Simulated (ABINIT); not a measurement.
System: Bi, space group Im-3m (No. 229).

Input of the run:
```
ndtset 7
getwfk -1
scalecart1 3*0.9795861087
scalecart2 3*0.9864848297
scalecart3 3*0.9932883884
scalecart4 3*1.0000000000
scalecart5 3*1.0066227096
scalecart6 3*1.0131594038
scalecart7 3*1.0196128224

pp_dirpath "./"
pseudos "Bi.LDA_PW-JTH.xml"

acell 3*1.0 Angstrom
rprim
    -1.9814305318     1.9814305318     1.9814305318
     1.9814305318    -1.9814305318     1.9814305318
     1.9814305318     1.9814305318    -1.9814305318
ntypat 1
znucl 83
natom 1
typat 1
xred
     0.0000000000     0.0000000000     0.0000000000

ecut 15.0
pawecutdg 30.0

kptopt 4
ngkpt 9 9 9
nshiftk 1
shiftk 0.0 0.0 0.0

ixc 7

nband 24
occopt 3
tsmear 0.05 eV

nspinor 2
nspden 1
pawspnorb 1

nstep 100
tolvrs 1.0e-9

iomode 3
prtwf 1
prtden 0
prteig 0
prtebands 0
enunit 1
```

Run as:
```bash
abinit run.abi > log 2>&1
```

Calculation (ABINIT 10.8.3): plane-wave DFT, spinors without magnetism; energies at scaled volumes of the given cell, shape and fractions fixed, counted from the fit's minimum, third-order Birch-Murnaghan fit. Level: LDA, spin-orbit coupling, no spin polarisation.

- k mesh: 9×9×9
- occupations: Fermi–Dirac
- smearing width: 0.05 eV
- potentials: JTH PAW LDA v2.0
- wave cutoff: 408.2 eV
- program settings: ecut fine grid 816.342 eV

Describe the result: the energy against volume. The volume takes the values 29.25, 29.87, 30.49, 31.12, 31.74, 32.36, 32.98 Å³/atom.

A third-order Birch–Murnaghan fit gives V0 = 29.98 Å³/atom, B0 = 58.3 GPa and B′ = 4.7. The energy is 3.37 meV/atom at volume 29.25 Å³/atom and 45.70 meV/atom at 32.98 Å³/atom; the lowest computed point is at volume 29.87 Å³/atom (0.22 meV/atom), and no other minimum shows.

```csv
volume (Å³/atom),energy (meV/atom)
29.25,3.37
29.87,0.22
30.49,1.37
31.12,7.25
31.74,17.04
32.36,29.57
32.98,45.70
```

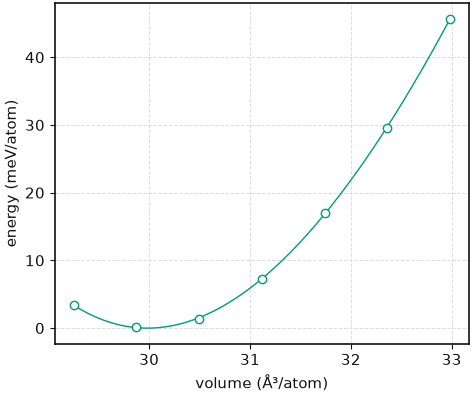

Limits of the calculation: pressures at fixed basis lie under the slope of the energies; the cutoff is too low for a sound stress, which is left out.

Run time: the LDA equation of state with spin-orbit coupling behind this took 3.5 min (wall time) on one thread of Intel Xeon at 2.7 GHz. The host was shared, so the time is rough.
